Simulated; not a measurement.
# The crystal structure of Ga₂AsP

Ga₂AsP (space group R3m, No. 160); a = 3.922 Å and c = 19.224 Å. This is the relaxed structure, by PBEsol.

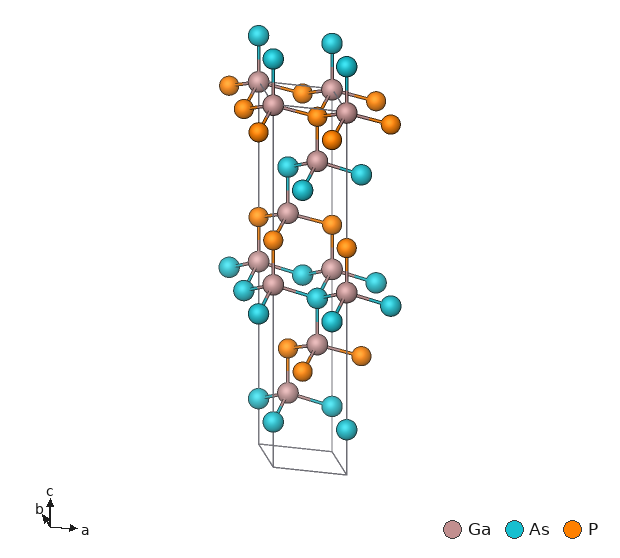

Thin lines mark the conventional cell. Atoms beyond the cell are drawn where they complete the neighbours of those inside.

Of the 6 Ga atoms in the cell, 3 have three P and one As neighbours, 2.39–2.45 Å away, at the corners of a tetrahedron. The other 3 have three As and one P neighbours, 2.36–2.42 Å away, at the corners of a tetrahedron. Each As is bound to four Ga. Each P is bound to four Ga. Taken together, the bonds run through the whole crystal in three dimensions.

The conventional cell holds 3 formula units in 256.1 Å³, which makes a density of 4.77 g/cm³. Whether Ga₂AsP takes this structure at room conditions isn't tested here.

Measured cost: 17 s on 4 threads of Arm Neoverse V2, shared host (cell relaxation, PBEsol, Ga2AsP, 4 atoms, k-mesh 9×9×9, cutoff 420 eV).
